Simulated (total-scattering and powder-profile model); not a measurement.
# What X-rays and neutrons weigh differently in Sr₃Fe₂Cu₂Se₂O₅

Sr₃Fe₂Cu₂Se₂O₅, monoclinic, space group C2/m (No. 12), a = 5.670 Å, b = 5.669 Å, c = 13.868 Å and β = 101.8° (computed by DFT). Both functions were computed from this structure, cut at Q = 27 Å⁻¹.

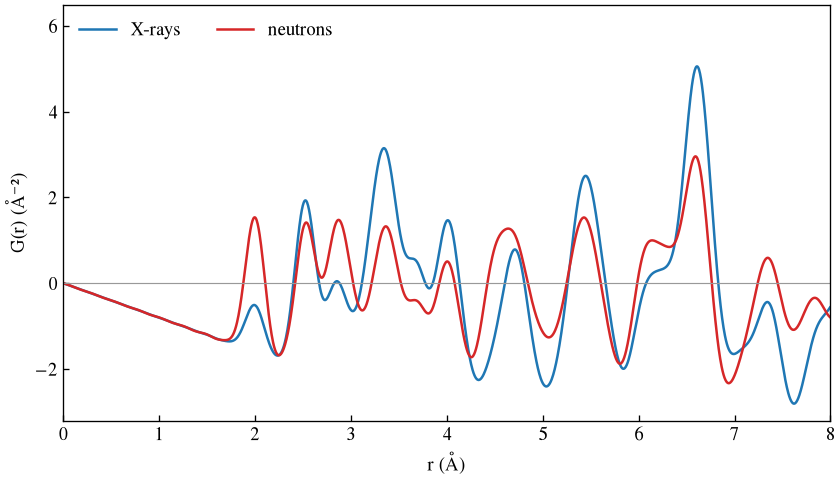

Every pair of atoms contributes at the same distance to both curves, but not with the same weight, since it counts by the product of what both atoms scatter. Sr–Sr pairs, nearest at 3.73 Å, have a weight of 2.57 with X-rays and 0.96 with neutrons (1 would be a pair of average scatterers). X-rays weigh atoms by their electrons (Sr 38, Se 34, Cu 29, Fe 26 and O 8), neutrons by nuclear scattering lengths (Sr 7.0 fm, Se 8.0 fm, Cu 7.7 fm, Fe 9.4 fm and O 5.8 fm). The run says nothing on whether this crystal structure is the stable one.
